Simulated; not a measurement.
# Charge state +1 of B_i (void) in AlN (F-43m), part 2 of 2

How does the lattice of AlN (F-43m) respond to B_i (void) at charge +1, and which states lie at the filling edge? The model is a cell of 54 host atoms with 1 B put in.

Plane-wave PAW DFT, r2SCAN; relaxation and single points of a defect supercell at fixed charge in a uniform background.

So far: Set-up; Geometry, r2SCAN.

## Step 2: Geometry, r2SCAN (continued)

Level of this step: plane-wave PAW DFT, r2SCAN; relaxation of all atoms of a defect supercell at fixed charge in a uniform background; PAW set soft_1.

The steps of the relaxation (22 of 23):

| step | energy less that of the first step (eV) | largest force component (eV/Å) |
| --- | --- | --- |
| 1 | 0.0000 | 3.0476 |
| 2 | -1.5349 | 1.4558 |
| 3 | -3.5646 | 1.3683 |
| 4 | -3.3938 | 1.7530 |
| 5 | -3.9928 | 1.0134 |
| 6 | -4.2318 | 0.4874 |
| 7 | -4.2777 | 0.5111 |
| 8 | -4.3235 | 0.4069 |
| 9 | -4.3449 | 0.1388 |
| 10 | -4.3546 | 0.2229 |
| 11 | -4.3759 | 0.3870 |
| 13 | -4.6331 | 0.9689 |
| 14 | -4.8363 | 0.6315 |
| 15 | -4.8554 | 0.7941 |
| 16 | -4.9435 | 0.4011 |
| 17 | -4.9765 | 0.2652 |
| 18 | -4.9836 | 0.3816 |
| 19 | -5.0126 | 0.1081 |
| 20 | -5.0172 | 0.0819 |
| 21 | -5.0194 | 0.0469 |
| 22 | -5.0203 | 0.0277 |
| 23 | -5.0203 | 0.0076 |

Relaxation step 4 was tried and not accepted.

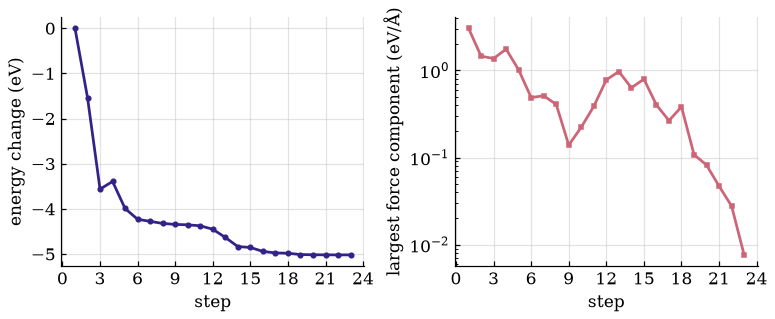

Energy and largest force along the relaxation.

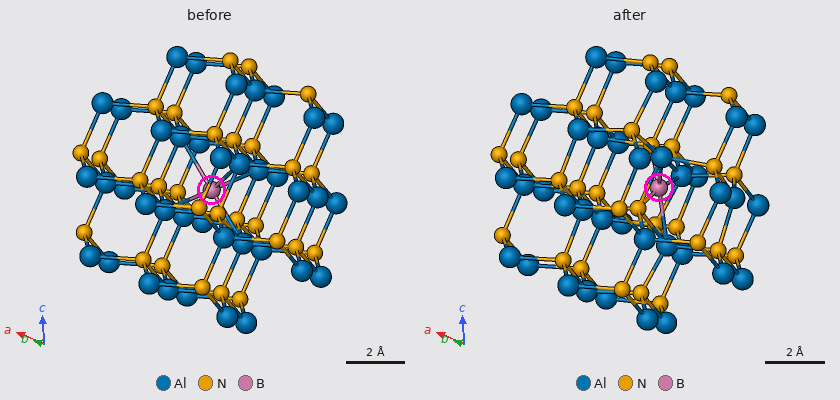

Before and after: the atoms that start within 5 Å of the centre. B55, which moves most, is ringed if it is among them.

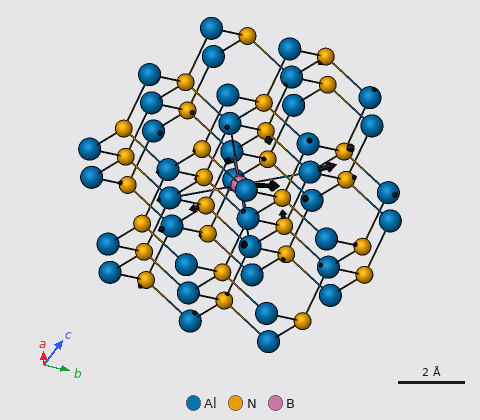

Displacements in the relaxation from the typed sites near the centre, exaggerated, the mean shift taken out; the longest in the cell stands for 1.05 Å.

The atoms that moved most (Å, from the sites as typed, ahead of the random displacement, the mean shift of all atoms taken out):

| atom | dx | dy | dz | length |
| --- | --- | --- | --- | --- |
| B55 | 0.845 | -0.445 | -0.445 | 1.053 |
| Al1 | 0.468 | 0.120 | 0.121 | 0.498 |
| N18 | -0.260 | -0.038 | -0.038 | 0.265 |
| N2 | 0.162 | 0.148 | 0.148 | 0.265 |
| N14 | 0.019 | -0.124 | 0.211 | 0.246 |
| N6 | 0.019 | 0.211 | -0.124 | 0.246 |
| Al13 | -0.087 | -0.190 | -0.047 | 0.214 |
| Al5 | -0.087 | -0.047 | -0.190 | 0.214 |

The largest force component ends at 0.0076 eV/Å, within the tolerance of 0.02 eV/Å. The energy fell by 5.02 eV, counted from the randomly displaced start.

Neighbours of B55 at the end:

| atom | distance (Å) |
| --- | --- |
| N14 | 1.503 |
| N6 | 1.503 |
| Al1 | 1.977 |
| Al13 | 2.031 |
| Al5 | 2.031 |
| N18 | 2.401 |
| Al37 | 2.630 |
| N38 | 2.691 |

Among the atoms that came to bonding distance: N6–B55 1.50 Å (from 1.89); N14–B55 1.50 Å (from 1.89).

## Step 3: Single point on the relaxed structure

The relaxed structure is kept and the sampling changed to a 2×2×2 shifted mesh. This run also reports how far each state near the gap is spread.

The sampling is now a 2×2×2 shifted mesh.

The input, qp1.point/input.yaml:

```yaml
crystal:
  checkpoint: "../qp1.relax.run"
  host: checkpoint
total_charge: 1
basis:
  ecutwfc: 500
  xc_grid: 2
hamiltonian:
  xc: r2scan
  pseudopotentials: { kind: paw, paw: { folder: soft_1 } }
kpoints:
  mp_grid: { grid: [2, 2, 2], shift: [0.5, 0.5, 0.5] }
scf:
  occupations: { method: fermi_dirac, width: 0.01 }
  max_iter: 60
output:
  forces: true
  eigenvalues: true
  charged_corrections:
    epsilon: 4.64
    static_epsilon: 8.51
    defect_position: [0.166667, 0.833333, 0.833333]
  eigenstates: { localisation: true }
  populations: true
  band_densities: [{ bands: [v1, v1] }, { bands: [c1, c1] }]
  write_density: true
  write_potential: true
  volumetric_format: npy
  elf: true
checkpoint:
  read: "../qp1.relax.run"
  write: "../qp1.point.run"
  compress: false
  write_wavefunctions: false
  write_every: 100000
```

Run with:

```console
dft run input.yaml --threads 4 --pin off --max-ram 7536MiB --backend cpu --events-out ev --progress --plain --runs-dir out
```

Numbers of over 12 decimals in the logs are rounded to 6 here.

Output:

```text
[...]
crystal.checkpoint: the structure is that of <dir>, a `relax` run, at its step 23: its result, under r2scan at a charge of 1 e; 55 atoms read, 0 with a starting moment; crystal.structure_sha256 for this input is
[...]
Crystal: 55 atoms, lattice volume = 563.102 Å³
Basis set: ecut = 500 eV, 14331 PW (Γ), exchange–correlation on 144×144×144 points (8 copies of the dense FFT grid, shifted against one another)
Bands: 164, of which v1, the nominal top of the filled ones, is band 109 counted from 1 (108 counted from 0)
Symmetry: 1 space group operations
[...]
k-points: 4 of 8 (time reversal used)
[...]
SCF iter   7: F=-25227.306063 eV  HF=-25227.306063 eV  |F-HF|=7.54e-9  |Δ(HF+E_count)|=   1.32e-8  Δρ=2.45e-6  dr2=2.58e-8  dr2_τ=4.17e-9  ethr=4.59e-11  ⟨swp⟩=16.8  Hψ=4636  notcnv=0
SCF 1 converged in 7 iterations: F = -25227.306063 eV  dr2 = 2.58e-8
[...]
SCF converged after 7 iterations
Free energy (F): -25227.306063 eV
[...]
Internal energy: -25227.306063 eV  (E = F + TS)
E sigma→0 (E₀):  -25227.306063 eV
Fermi energy:    10.016464 eV
[...]
--- Forces (eV/Å), atoms counted from 1 ---
  atom   1  Al     0.09034903     0.06310331     0.06293850
  atom   2  N     -0.12310918    -0.06592622    -0.06724351
  [... 2 atoms left out ...]
  atom   5  Al    -0.03124944    -0.00595174     0.06188053
  atom   6  N      0.01951964    -0.08337502     0.14231273
  [... 6 atoms left out ...]
  atom  13  Al    -0.03222997     0.06480437    -0.00496017
  atom  14  N      0.02019793     0.14338291    -0.08475884
  [... 3 atoms left out ...]
  atom  18  N     -0.03213920    -0.04363950    -0.04316731
  [... 4 atoms left out ...]
  atom  23  Al     0.03900250     0.02150236     0.02476931
  [... 7 atoms left out ...]
  atom  31  Al     0.03706799     0.02352377     0.02032626
  [... 3 atoms left out ...]
  atom  35  Al     0.03440723     0.04293099     0.04121340
  atom  36  N      0.01052494    -0.04117549    -0.04180269
  [... 18 atoms left out ...]
  atom  55  B      0.04361105    -0.00384331    -0.00444204
  max |Σ_I F_I| component: 1.30e-2 eV/Å
--- Charged-cell corrections in eV (Makov–Payne, q = +1.000 e, ε = 4.640 of the electrons, 8.510 with the ions) ---
[...]
E_corr1          = +0.542727  (monopole, q²α_M/2εL)
  F Makov-Payne    = n/a  (the rows are of the electrons' constant alone; dft place-levels tells what screens the charge)
[...]
--- Band table (eV) ---
[...]
[... further k-points left out ...]
--- Löwdin populations: 55 sites ---
  site symbol       q [e]
     0     Al      1.7843
     1      N      6.0489
  [... 2 atoms left out ...]
     4     Al      1.8606
     5      N      5.7716
  [... 6 atoms left out ...]
    12     Al      1.8606
    13      N      5.7716
  [... 3 atoms left out ...]
    17      N      6.0092
  [... 4 atoms left out ...]
    22     Al      1.8706
  [... 7 atoms left out ...]
    30     Al      1.8706
  [... 3 atoms left out ...]
    34     Al      1.8699
    35      N      6.0414
  [... 18 atoms left out ...]
    54      B      3.2309
  spilling = 0.008133 (of n_electrons = 218.000000)
--- Band densities, each state counted as filled ---
  window                                       electrons  max residual (eV)  cut levels
  bands: [v1, v1]                               2.000000             2.1e-9           0
  bands: [c1, c1]                               2.000000             2.1e-4           0
```

Elapsed: 47 s, on 4 threads of Arm Neoverse V1, shared host; peak memory 2.5 GiB.

Under r2SCAN at a 2×2×2 shifted mesh the largest force component on this structure is 0.14 eV/Å, so it isn't at rest in these settings.

States next to the filling edge at the first k-point, on the run's own zero (eigenstates.tsv). The participation number counts the atoms that a state is spread over, of 55; bands count from 0.

| spin | band | energy (eV) | occupation | participation | largest share on | share |
| --- | --- | --- | --- | --- | --- | --- |
| both | 103 | 6.542 | 2.00 | 26.6 | N46 | 0.07 |
| both | 104 | 6.584 | 2.00 | 23.9 | N40 | 0.08 |
| both | 105 | 6.596 | 2.00 | 24.8 | N28 | 0.09 |
| both | 106 | 6.841 | 2.00 | 20.8 | N20 | 0.10 |
| both | 107 | 6.849 | 2.00 | 21.0 | N20 | 0.10 |
| both | 108 | 8.959 | 2.00 | 6.9 | B55 | 0.33 |
| both | 109 | 11.062 | 0.00 | 7.9 | B55 | 0.32 |
| both | 110 | 11.795 | 0.00 | 44.1 | Al1 | 0.07 |
| both | 111 | 12.001 | 0.00 | 46.8 | Al11 | 0.04 |
| both | 112 | 12.039 | 0.00 | 47.8 | Al17 | 0.04 |
| both | 113 | 12.150 | 0.00 | 49.0 | Al1 | 0.03 |

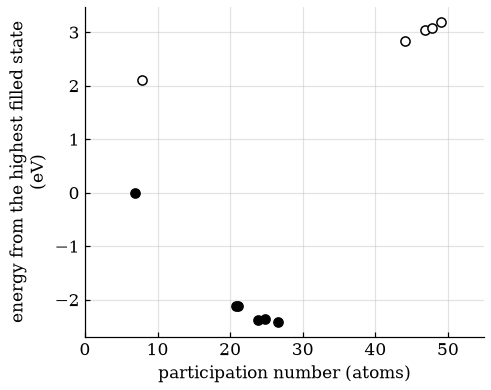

States next to the filling edge at the first k-point: energy against spread. Filled marks are occupied, open marks empty.

Under r2SCAN at the first k-point of a 2×2×2 shifted mesh, the highest filled state is spread over 7 of 55 atoms, and the lowest empty one, 2.10 eV above it, is spread over 8 of 55 atoms.

Löwdin populations of the atoms near the centre, and their excess over far atoms of the same element, which can also hold differences between inequivalent host sites (the log counts sites from 0):

| atom | distance from the centre (Å) | electrons | excess |
| --- | --- | --- | --- |
| B55 | 1.06 | 3.231 | - |
| N14 | 1.72 | 5.772 | -0.264 |
| N6 | 1.72 | 5.772 | -0.264 |
| N36 | 1.93 | 6.041 | 0.006 |
| N18 | 2.09 | 6.009 | -0.027 |
| Al31 | 2.20 | 1.871 | -0.006 |
| Al23 | 2.20 | 1.871 | -0.006 |
| Al13 | 2.24 | 1.861 | -0.016 |

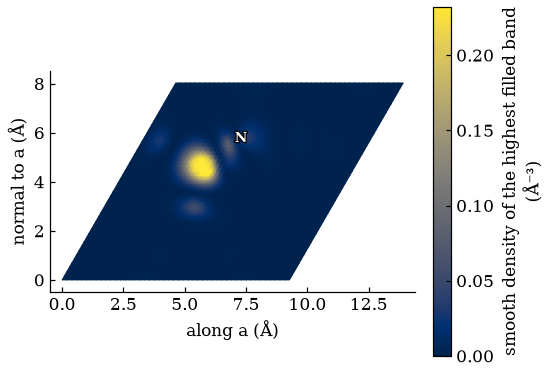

Smooth density of the highest filled band in the ac plane at fractional y = 0.833, through the centre, with atoms of N within 0.45 Å of it.

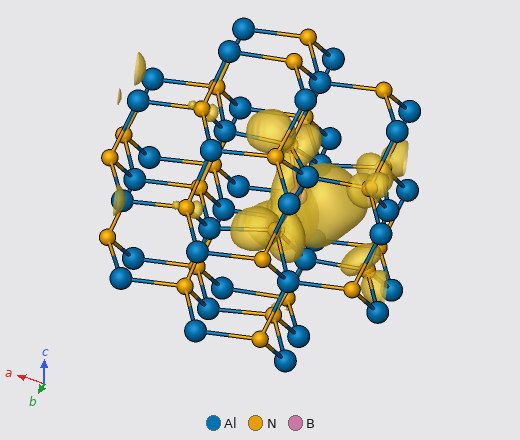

Surface of smooth density of the highest filled band = 0.018 Å⁻³, which holds about 70 % of the integral of its size. Atoms within 5.5 Å of the centre are drawn.

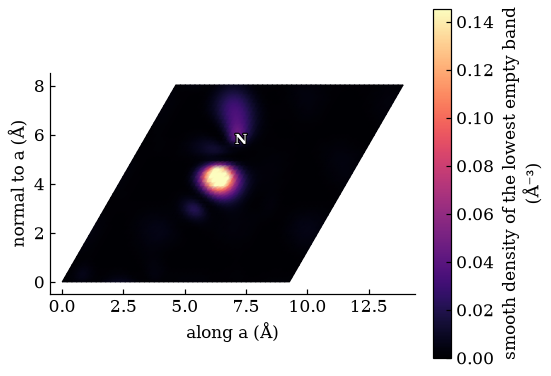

Smooth density of the lowest empty band in the ac plane at fractional y = 0.833, through the centre, with atoms of N within 0.45 Å of it.

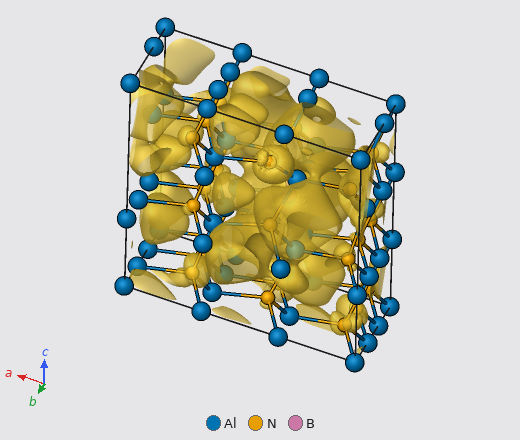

Surface of smooth density of the lowest empty band = 0.0037 Å⁻³, which holds about 70 % of the integral of its size. Bonds to atoms that aren't drawn are left out.

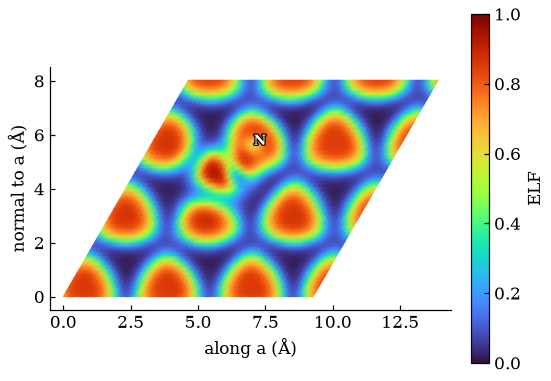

ELF in the ac plane at fractional y = 0.833, through the centre, with atoms of N within 0.45 Å of it. It is the smooth field of the valence electrons, not physical close to the nuclei.

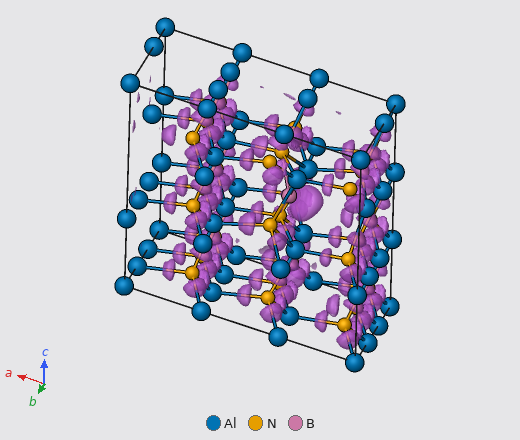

Surface of ELF = 0.85. Bonds to atoms that aren't drawn are left out.

From the caveats of place-levels on the r2SCAN run of this state at a 2×2×2 shifted mesh, each cut to its opening words:

- charge +1: it parts from the run at its places by a charge that spreads by about 1.7 Å along one vector (1.3 Å or more is wide), by the spins about the atoms, where the [...]
- charge +1: its alignment with the host at atomic sites is doubtful: the mean over the far sites moves by -0.1728 eV from their farther parts to their nearer, more than [...]
- charge +1: the far atoms show a dipole or second moment of the defect's charge, for which the correction takes or leaves out 0.274 eV: further moments aren't read, and [...]

## Step 4: Summary of results

```
charge                                                                 : +1
total moment                                                           : none, the run has no spin polarisation
energy gained in the first finished relaxation of this state as set up : 5.02 eV, from the start as set up
largest displacement from the places given at the start                : 1.05 Å
neighbours of B55                                                      : N 1.50, N 1.50, Al 1.98, Al 2.03, Al 2.03, N 2.40 Å
highest filled state at the first k-point                              : spread over 7 of 55 atoms
lowest empty state at the first k-point                                : 2.10 eV above it, spread over 8 of 55 atoms
```

At charge +1 the cell relaxes by 5.02 eV from its start (a figure that depends in part on that start) in its first finished relaxation; after the last one (r2SCAN) atoms stand up to 1.05 Å from the places given at the start; at the first k-point the highest filled state is spread over 7 of 55 atoms and the lowest empty one lies 2.10 eV above it. place-levels (r2SCAN) holds charge +1 at 0 μB, and puts (+2/+1) at 2.78 eV and (+1/0) at 3.48 eV (no change of the lowest state) above the valence top, with a gap of 3.92 eV. The energy fell by 5.020 eV from the randomly displaced start; against the sites as typed, B55 ends farthest off, by 1.05 Å, once the mean shift is taken out. B55 ends 1.06 Å from where it was put, so the defect's name tells the start alone. Against a neutral run at the same places, place-levels reads the difference in charge as wide (1.67 Å where it is widest against the cell, wide from 1.31 Å); the carrier so read can be that of either run. Limits: r2SCAN makes the gap too small and tends to spread out bound carriers; force components of up to 0.14 eV/Å remain in a run at the final settings.

[Logs are printed without paths, hosts, clocks, repeated set-up lines and the standing remarks that a program may print on its own settings, such as how far it seeks lower states.]

[Hosts, paths, dates, database ids (printed as entryN), source tags and the programs' standing remarks are cut or masked in the printed files.]

[A defect's name tells the site on which it was built; relaxed atoms can leave that site.]

[For some hosts the program warned that the k-mesh of the response run may be too coarse for force constants and the static dielectric constant; such warnings are not shown here.]
